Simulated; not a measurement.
# TcCl₃: which moments are parallel?

TcCl₃, monoclinic, space group C2/m (No. 12). Collinear spins, PBEsol+U. Red arrows stand for moments up, blue ones for moments down; the arrows' direction in space is only a way to draw them. Other atoms are drawn small. Thin lines mark a cell that repeats in the calculation.

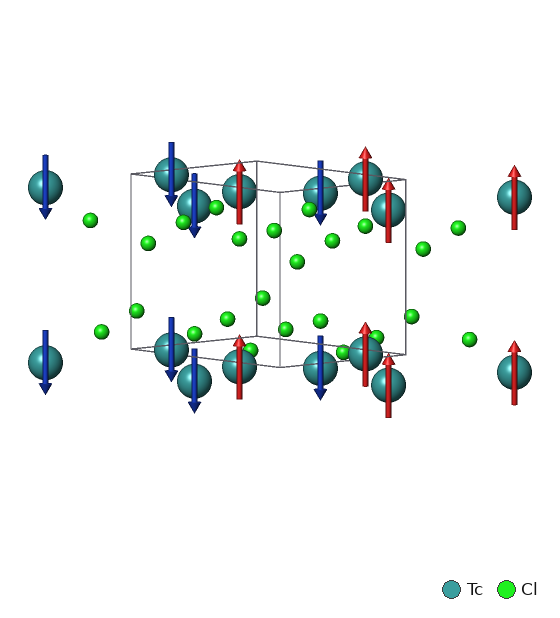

The Tc atoms carry 1.05 μB each, as the program attributes them to the atoms. Counted once each, as many moments point up as down, so the order is antiferromagnetic; the picture shows some atoms more than once. Seen from any one Tc atom, the one Tc at 2.86 Å is antiparallel; both Tc at 3.60 Å are antiparallel; all four Tc at 5.71 Å are parallel. One run doesn't tell whether another order has a lower energy.

The run (SCF, PBEsol+U, spin-polarised, TcCl3, 8 atoms, k-mesh 6×6×4, cutoff 500 eV) took 4.5 min on 4 threads of Arm Neoverse V1, shared host.
